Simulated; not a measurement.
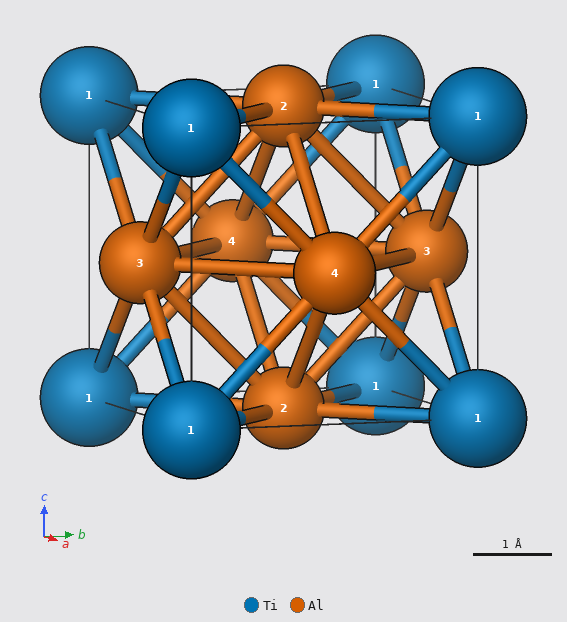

Fig. 1: The starting structure (ball-and-stick view of the cell of the calculation, seen slightly off an axis; atoms are numbered from 1 in the order of the input). Near neighbours in the crystal (not all of them lie inside the picture): Ti has 12 Al at 2.76 Å; Al has 8 Al at 2.76 Å and 4 Ti at 2.76 Å.

**Geometry relaxation, with input and output: TiAl3 (part 1 of 2)**

TiAl3 (Pm-3m, 4 atoms in the cell), computed with DFT, PBE, plane waves, PAW, no spin polarisation.

The structure derives from a Materials Project entry. Figures and captions count atoms from 1; the log counts them from 0 in places.

Input file:
```yaml
crystal:
  lattice:
    - [3.9047902662, 0.0, 0.0]
    - [0.0, 3.9047902662, 0.0]
    - [0.0, 0.0, 3.9047902662]
  atoms:
    - { symbol: Ti, position: [0.0, 0.0, 0.0] }
    - { symbol: Al, position: [0.5, 0.5, 0.0] }
    - { symbol: Al, position: [0.5, 0.0, 0.5] }
    - { symbol: Al, position: [0.0, 0.5, 0.5] }
basis:
  ecutwfc: 420
kpoints:
  mp_grid: { grid: [12, 12, 12] }
hamiltonian:
  xc: pbe
scf:
  occupations: { method: fermi_dirac, width: 0.15 }
  algorithm: direct_min
  mixing: { algorithm: msr1, beta: 0.05, ndim: 2 }
output:
  forces: true
  eigenvalues: true
  stress: true
relax:
  adjacent_minimum: "off"
  f_tol: 0.001
  max_steps: 60
  cell: { stress_tol: 0.02, p_target: 18.0 }
```

Machine: 1 thread of Intel Xeon @ 2.50GHz (Skylake/Cascade Lake), 32 GiB of memory available, shared host.

Command:
```bash
dft run input.yaml --threads 1 --pin off --max-ram 3072MiB --backend cpu --events-out ev --progress --plain --runs-dir out
```

The program's output:
```
band count auto-derived: 16 (N_el = 21.0; filled up to band 11; 15 by the electrons, moments and atoms)
Engine: dft, x86_64-unknown-linux-gnu
Pseudopotentials: kind: paw
Pseudopotential: Ti, paw, valence charge 12, recommended cutoff 420 eV (normal), Ti.paw
Pseudopotential: Al, paw, valence charge 3, recommended cutoff 420 eV (normal), Al.paw
Functional definition: PBE
  parameter kappa = 0.804
  parameter beta = 0.06672455060314922
  exchange = pbe_x(kappa = kappa, mu = beta*pi^2/3)
  correlation = pbe_c(beta = beta)
Crystal: 4 atoms, lattice volume = 59.538 Å³
Basis set: ecut = 420 eV, 1189 PW (Γ), exchange–correlation on 54×54×54 points (8 copies of the dense FFT grid, shifted against one another)
Bands: 16, of which v1, the nominal top of the filled ones, is band 11 counted from 1 (10 counted from 0)
Symmetry: 48 space group operations
Space group: Pm-3m (ITA 221), of the structure as read, at distance tolerance 3.9e-5 Å
k-points: 84 of 1728
Non-local potential: Ti, projectors of the file, l = 0: 3, l = 1: 2, l = 2: 3, l = 3: 1
Non-local potential: Al, projectors of the file, l = 0: 2, l = 1: 2, l = 2: 1
PAW form: soft (Blöchl's): semilocal exchange-correlation on the pseudo side does not see the compensation charge
PAW one-centre angular grid: Ti, 590 points (default); XC on 64 Gauss nodes
PAW one-centre angular grid: Al, 110 points (default); XC on 64 Gauss nodes
Initial density: superposition of atomic densities (neutral atoms: chi_scale 0, normalization atom), corrected by the library's trained network
Initial wavefunctions: pseudopotential atomic-orbital guess
Functional: x = pbe(κ = 0.804, μ = 0.2195149727645171), c = pbe(β = 0.06672455060314922)
SCF iter   1: F=—  HF=-4113.657706 eV  |F-HF|=—  |Δ(HF+E_count)|=         —  Δρ=2.66e-3  dr2=8.90e-3  ethr=1.77e-3  ⟨swp⟩=8.9  Hψ=7100  notcnv=2
preconditioner: auto → Kerker (q_TF=auto, 2.293 Å⁻¹)  [metal: Δε(μ)=0.004 eV  Ē_g=6.086 eV  σ=0.150 eV  W_gap=0.01  n_scr=18 (ndim 2)  ℏωp=17.4 eV  f_vac=0.000  D(μ)=2.10/eV (n_scr^D=18)]
SCF iter   2: F=—  HF=-4113.657428 eV  |F-HF|=—  |Δ(HF+E_count)|=   2.78e-4  Δρ=8.09e-4  dr2=1.09e-3  ethr=4.24e-5  ⟨swp⟩=4.7  Hψ=3599  notcnv=0  defer=8
iter 3 solved again at ethr=1.08e-7 eV; its pass at ethr=5.19e-6 eV (dr2=2.27e-5 eV) is discarded
SCF iter   3: F=—  HF=-4113.657251 eV  |F-HF|=—  |Δ(HF+E_count)|=   1.78e-4  Δρ=2.11e-4  dr2=3.67e-5  ethr=1.08e-7  ⟨swp⟩=5.2  Hψ=6683  notcnv=0
eigensolver tolerance schedule calibrated: the retry pair's looser diagonalisation under-reported the residual by θ = 0.38 (0.23/decade); ethr = c·dr2/N_el runs at the constant in force after the calibration composes with the one it found (an armed cap, an earlier calibration), c = 1.9e-2
SCF iter   4: F=—  HF=-4113.657237 eV  |F-HF|=—  |Δ(HF+E_count)|=   1.34e-5  Δρ=3.03e-5  dr2=3.79e-7  ethr=3.37e-8  ⟨swp⟩=4.0  Hψ=3571  notcnv=0
SCF iter   5: F=-4113.657237 eV  HF=-4113.657237 eV  |F-HF|=1.76e-9  |Δ(HF+E_count)|=   1.01e-7  Δρ=2.16e-6  dr2=1.63e-9  ethr=3.48e-10  ⟨swp⟩=4.5  Hψ=3908  notcnv=0
SCF 1 converged in 5 iterations: F = -4113.657237 eV  dr2 = 1.63e-9
  Residual-converged pass: ⟨swp⟩=3.0  Hψ=2591  notcnv=0  max |occ|·‖R‖ = 6.6e-6 eV (tolerance 6.7e-6 eV)  dr2=1.77e-9  dr2_onsite=7.40e-10  max |Δocc| = 8.7e-9
  greatest PAW one-centre occupation: 0.999 electrons in one spin orbital (limit 2), on the Ti atom at site 0 (counted from 0), in its partial waves of l = 0
relax step   1: F+E_penalty+E_count = -4113.65723721 eV  Δ(F+E_penalty+E_count) = +0.000e0 eV  max|allowed force component| = 1.338e-29 eV/Å  Δτ_max = 0.0000 Å  P = +7.004 GPa  Ω = 59.538 Å³  (5 SCF iters, dr2 threshold 1.00e-7 eV, accepted)
Crystal: 4 atoms, lattice volume = 53.215 Å³
Basis set: ecut = 420 eV, 1021 PW (Γ), exchange–correlation on 54×54×54 points (8 copies of the dense FFT grid, shifted against one another)
Initial density: handed on by an earlier stage of this run
Initial wavefunctions: those handed on with the density
iter 1 solved again at ethr=3.59e-4 eV; its pass at ethr=1.00e-1 eV (dr2=7.53e-2 eV) is discarded
SCF iter   1: F=—  HF=-4113.059934 eV  |F-HF|=—  |Δ(HF+E_count)|=         —  Δρ=4.73e-3  dr2=2.12e-2  ethr=3.59e-4  ⟨swp⟩=6.2  Hψ=8371  notcnv=0
preconditioner: auto → Kerker (q_TF=auto, 2.337 Å⁻¹)  [metal: Δε(μ)=0.029 eV  Ē_g=6.612 eV  σ=0.150 eV  W_gap=0.05  n_scr=6 (ndim 2)  ℏωp=18.4 eV  f_vac=0.000  D(μ)=1.90/eV (n_scr^D=18)]
iter 2 solved again at ethr=6.30e-6 eV; its pass at ethr=1.01e-4 eV (dr2=1.32e-3 eV) is discarded
SCF iter   2: F=—  HF=-4113.050152 eV  |F-HF|=—  |Δ(HF+E_count)|=   9.78e-3  Δρ=1.17e-3  dr2=2.04e-3  ethr=6.30e-6  ⟨swp⟩=4.3  Hψ=6182  notcnv=0  defer=1
eigensolver tolerance schedule calibrated: the retry pair's looser diagonalisation under-reported the residual by θ = 0.35 (0.29/decade); ethr = c·dr2/N_el runs at the constant in force after the calibration composes with the one it found (an armed cap, an earlier calibration), c = 1.2e-2
SCF iter   3: F=—  HF=-4113.049702 eV  |F-HF|=—  |Δ(HF+E_count)|=   4.50e-4  Δρ=2.13e-4  dr2=3.59e-5  ethr=1.14e-6  ⟨swp⟩=4.1  Hψ=3383  notcnv=0
SCF iter   4: F=—  HF=-4113.049686 eV  |F-HF|=—  |Δ(HF+E_count)|=   1.58e-5  Δρ=2.03e-5  dr2=2.79e-7  ethr=2.00e-8  ⟨swp⟩=4.1  Hψ=3287  notcnv=0
SCF iter   5: F=-4113.049686 eV  HF=-4113.049686 eV  |F-HF|=2.28e-9  |Δ(HF+E_count)|=   1.22e-8  Δρ=2.53e-6  dr2=2.45e-9  ethr=1.55e-10  ⟨swp⟩=4.7  Hψ=4100  notcnv=0
the search or the solves at the SCF's close seem to have found levels that the self-consistency loop had missed (the run counts 1). By its estimate they hold under 1e-12 electrons; where the run keeps them, the occupations were computed again with them
SCF 2 converged in 5 iterations: F = -4113.049686 eV  dr2 = 2.45e-9
  Residual-converged pass: ⟨swp⟩=2.1  Hψ=2156  notcnv=0  max |occ|·‖R‖ = 1.3e-5 eV (tolerance 1.3e-5 eV)  dr2=2.61e-9  dr2_onsite=6.06e-10  max |Δocc| = 6.1e-9
relax step   2: F+E_penalty+E_count = -4113.04968593 eV  Δ(F+E_penalty+E_count) = +6.076e-1 eV  max|allowed force component| = 3.908e-30 eV/Å  Δτ_max = 0.0000 Å  P = +25.485 GPa  Ω = 53.215 Å³  energy of the carried Pulay correction = +2.594e-3 eV  (5 SCF iters, dr2 threshold 4.00e-7 eV, accepted)
Crystal: 4 atoms, lattice volume = 55.607 Å³
Basis set: ecut = 420 eV, 1045 PW (Γ), exchange–correlation on 54×54×54 points (8 copies of the dense FFT grid, shifted against one another)
iter 1 solved again at ethr=6.95e-5 eV; its pass at ethr=1.00e-1 eV (dr2=1.46e-2 eV) is discarded
SCF iter   1: F=—  HF=-4113.368334 eV  |F-HF|=—  |Δ(HF+E_count)|=         —  Δρ=2.10e-3  dr2=4.59e-3  ethr=6.95e-5  ⟨swp⟩=6.1  Hψ=8313  notcnv=0
preconditioner: auto → Kerker (q_TF=auto, 2.320 Å⁻¹)  [metal: Δε(μ)=0.051 eV  Ē_g=6.434 eV  σ=0.150 eV  W_gap=0.08  n_scr=6 (ndim 2)  ℏωp=18.0 eV  f_vac=0.000  D(μ)=1.97/eV (n_scr^D=18)]
iter 2 solved again at ethr=1.10e-6 eV; its pass at ethr=2.18e-5 eV (dr2=2.31e-4 eV) is discarded
SCF iter   2: F=—  HF=-4113.366590 eV  |F-HF|=—  |Δ(HF+E_count)|=   1.74e-3  Δρ=5.17e-4  dr2=3.93e-4  ethr=1.10e-6  ⟨swp⟩=4.5  Hψ=6316  notcnv=0
eigensolver tolerance schedule calibrated: the retry pair's looser diagonalisation under-reported the residual by θ = 0.41 (0.32/decade); ethr = c·dr2/N_el runs at the constant in force after the calibration composes with the one it found (an armed cap, an earlier calibration), c = 9.9e-3
SCF iter   3: F=—  HF=-4113.366513 eV  |F-HF|=—  |Δ(HF+E_count)|=   7.67e-5  Δρ=9.22e-5  dr2=7.20e-6  ethr=1.85e-7  ⟨swp⟩=4.3  Hψ=3464  notcnv=0
SCF iter   4: F=-4113.366510 eV  HF=-4113.366510 eV  |F-HF|=7.86e-8  |Δ(HF+E_count)|=   2.99e-6  Δρ=1.33e-5  dr2=8.08e-8  ethr=3.39e-9  ⟨swp⟩=4.1  Hψ=3716  notcnv=0
the search or the solves at the SCF's close seem to have found levels that the self-consistency loop had missed (the run counts 1). By its estimate they hold under 1e-12 electrons; where the run keeps them, the occupations were computed again with them
SCF 3 converged in 4 iterations: F = -4113.366510 eV  dr2 = 8.08e-8
  Residual-converged pass: ⟨swp⟩=3.0  Hψ=2770  notcnv=0  max |occ|·‖R‖ = 1.3e-5 eV (tolerance 1.3e-5 eV)  dr2=7.97e-8  dr2_onsite=1.48e-8  max |Δocc| = 3.3e-9
relax step   3: F+E_penalty+E_count = -4113.36651042 eV  Δ(F+E_penalty+E_count) = -3.168e-1 eV  max|allowed force component| = 3.163e-30 eV/Å  Δτ_max = 0.0000 Å  P = +17.367 GPa  Ω = 55.607 Å³  energy of the carried Pulay correction = +1.579e-3 eV  (4 SCF iters, dr2 threshold 4.00e-7 eV, accepted)
Crystal: 4 atoms, lattice volume = 55.413 Å³
iter 1 solved again at ethr=6.72e-7 eV; its pass at ethr=1.00e-1 eV (dr2=1.41e-4 eV) is discarded
SCF iter   1: F=—  HF=-4113.345202 eV  |F-HF|=—  |Δ(HF+E_count)|=         —  Δρ=1.51e-4  dr2=2.38e-5  ethr=6.72e-7  ⟨swp⟩=5.7  Hψ=7835  notcnv=0
preconditioner: auto → Kerker (q_TF=auto, 2.321 Å⁻¹)  [metal: Δε(μ)=0.006 eV  Ē_g=6.438 eV  σ=0.150 eV  W_gap=0.01  n_scr=6 (ndim 2)  ℏωp=18.0 eV  f_vac=0.000  D(μ)=1.97/eV (n_scr^D=18)]
iter 2 solved again at ethr=5.71e-9 eV; its pass at ethr=1.13e-7 eV (dr2=1.20e-6 eV) is discarded
SCF iter   2: F=—  HF=-4113.345192 eV  |F-HF|=—  |Δ(HF+E_count)|=   1.02e-5  Δρ=3.45e-5  dr2=2.02e-6  ethr=5.71e-9  ⟨swp⟩=4.6  Hψ=6317  notcnv=0
eigensolver tolerance schedule calibrated: the retry pair's looser diagonalisation under-reported the residual by θ = 0.41 (0.31/decade); ethr = c·dr2/N_el runs at the constant in force after the calibration composes with the one it found (an armed cap, an earlier calibration), c = 1.0e-2
SCF iter   3: F=-4113.345192 eV  HF=-4113.345192 eV  |F-HF|=5.13e-8  |Δ(HF+E_count)|=   4.51e-7  Δρ=9.63e-6  dr2=6.05e-8  ethr=9.79e-10  ⟨swp⟩=4.7  Hψ=3782  notcnv=0
the search or the solves at the SCF's close seem to have found levels that the self-consistency loop had missed (the run counts 1). By its estimate they hold under 1e-12 electrons; where the run keeps them, the occupations were computed again with them
SCF 4 converged in 3 iterations: F = -4113.345192 eV  dr2 = 6.05e-8
  Residual-converged pass: ⟨swp⟩=2.9  Hψ=2448  notcnv=0  max |occ|·‖R‖ = 1.3e-5 eV (tolerance 1.3e-5 eV)  dr2=6.24e-8  dr2_onsite=7.34e-9  max |Δocc| = 3.9e-10
relax step   4: F+E_penalty+E_count = -4113.34519154 eV  Δ(F+E_penalty+E_count) = +2.132e-2 eV  max|allowed force component| = 1.583e-30 eV/Å  Δτ_max = 0.0000 Å  P = +17.969 GPa  Ω = 55.413 Å³  energy of the carried Pulay correction = +1.660e-3 eV  (3 SCF iters, dr2 threshold 4.00e-7 eV, accepted)
Crystal: 4 atoms, lattice volume = 55.403 Å³
iter 1 solved again at ethr=1.13e-8 eV; its pass at ethr=1.00e-1 eV (dr2=2.37e-6 eV) is discarded
SCF iter   1: F=—  HF=-4113.344070 eV  |F-HF|=—  |Δ(HF+E_count)|=         —  Δρ=1.13e-5  dr2=1.34e-7  ethr=1.13e-8  ⟨swp⟩=5.0  Hψ=6420  notcnv=0
preconditioner: auto → Kerker (q_TF=auto, 2.321 Å⁻¹)  [metal: Δε(μ)=0.006 eV  Ē_g=6.439 eV  σ=0.150 eV  W_gap=0.01  n_scr=6 (ndim 2)  ℏωp=18.0 eV  f_vac=0.000  D(μ)=1.97/eV (n_scr^D=18)]
SCF iter   2: F=—  HF=-4113.344070 eV  |F-HF|=—  |Δ(HF+E_count)|=   5.06e-8  Δρ=5.42e-6  dr2=1.77e-8  ethr=6.40e-10  ⟨swp⟩=3.6  Hψ=3442  notcnv=0
iter 3 solved again at ethr=1.36e-12 eV; its pass at ethr=8.43e-11 eV (dr2=2.85e-10 eV) is discarded
SCF iter   3: F=-4113.344070 eV  HF=-4113.344070 eV  |F-HF|=5.00e-10  |Δ(HF+E_count)|=   7.62e-9  Δρ=7.02e-7  dr2=5.41e-10  ethr=1.36e-12  ⟨swp⟩=5.1  Hψ=6547  notcnv=0
eigensolver tolerance schedule calibrated: the retry pair's looser diagonalisation under-reported the residual by θ = 0.47 (0.26/decade); ethr = c·dr2/N_el runs at the constant in force after the calibration composes with the one it found (an armed cap, an earlier calibration), c = 1.4e-2
SCF 5 converged in 3 iterations: F = -4113.344070 eV  dr2 = 5.41e-10
  Residual-converged pass: ⟨swp⟩=2.2  Hψ=2119  notcnv=0  max |occ|·‖R‖ = 1.0e-6 eV (tolerance 1.0e-6 eV)  dr2=5.45e-10  dr2_onsite=3.06e-11  max |Δocc| = 7.3e-13
relax step   5: F+E_penalty+E_count = -4113.34406991 eV  Δ(F+E_penalty+E_count) = +1.122e-3 eV  max|allowed force component| = 4.770e-30 eV/Å  Δτ_max = 0.0000 Å  P = +18.000 GPa  Ω = 55.403 Å³  energy of the carried Pulay correction = +1.664e-3 eV  (3 SCF iters, dr2 threshold 2.43e-9 eV, accepted)
Initial wavefunctions: pseudopotential atomic-orbital guess (no wavefunctions were taken with the density)
iter 1 solved again at ethr=7.90e-7 eV; its pass at ethr=1.00e-1 eV (dr2=1.66e-4 eV) is discarded
SCF iter   1: F=—  HF=-4113.342937 eV  |F-HF|=—  |Δ(HF+E_count)|=         —  Δρ=6.67e-5  dr2=2.99e-7  ethr=7.90e-7  ⟨swp⟩=11.9  Hψ=13312  notcnv=1
SCF iter   2: F=—  HF=-4113.342938 eV  |F-HF|=—  |Δ(HF+E_count)|=   1.40e-6  Δρ=1.30e-5  dr2=7.95e-8  ethr=1.43e-9  ⟨swp⟩=4.8  Hψ=4176  notcnv=0
iter 3 solved again at ethr=2.10e-11 eV; its pass at ethr=3.78e-10 eV (dr2=4.41e-9 eV) is discarded
SCF iter   3: F=—  HF=-4113.342938 eV  |F-HF|=—  |Δ(HF+E_count)|=   1.86e-8  Δρ=3.19e-6  dr2=5.41e-9  ethr=2.10e-11  ⟨swp⟩=4.8  Hψ=6081  notcnv=0
eigensolver tolerance schedule calibrated: the retry pair's looser diagonalisation under-reported the residual by θ = 0.18 (0.15/decade); ethr = c·dr2/N_el runs at the constant in force after the calibration composes with the one it found (an armed cap, an earlier calibration), c = 4.6e-2
SCF iter   4: F=—  HF=-4113.342938 eV  |F-HF|=—  |Δ(HF+E_count)|=   2.30e-9  Δρ=4.60e-7  dr2=3.64e-10  ethr=1.19e-11  ⟨swp⟩=3.3  Hψ=3018  notcnv=0
SCF iter   5: F=—  HF=-4113.342938 eV  |F-HF|=—  |Δ(HF+E_count)|=  7.91e-11  Δρ=1.06e-7  dr2=6.60e-12  ethr=1.00e-12  ⟨swp⟩=3.4  Hψ=2912  notcnv=0
SCF iter   6: F=-4113.342938 eV  HF=-4113.342938 eV  |F-HF|=0.00e0  |Δ(HF+E_count)|=  2.73e-12  Δρ=6.99e-9  dr2=2.09e-14  ethr=1.00e-12  ⟨swp⟩=2.0  Hψ=2434  notcnv=0
the search or the solves at the SCF's close seem to have found levels that the self-consistency loop had missed (the run counts 1). By its estimate they hold under 1e-12 electrons; where the run keeps them, the occupations were computed again with them
SCF 6 converged in 6 iterations: F = -4113.342938 eV  dr2 = 2.09e-14
  Residual-converged pass: ⟨swp⟩=4.2  Hψ=3880  notcnv=0  max |occ|·‖R‖ = 9.9e-9 eV (tolerance 1.0e-8 eV)  dr2=1.92e-14  dr2_onsite=3.22e-15  max |Δocc| = 1.0e-11
```

Time and hardware: the run behind this (4 atoms in its input) took 82 s of wall time on one thread of Intel Xeon Platinum 8175M (Skylake/Cascade Lake). The machine was shared, and the program was a development build.
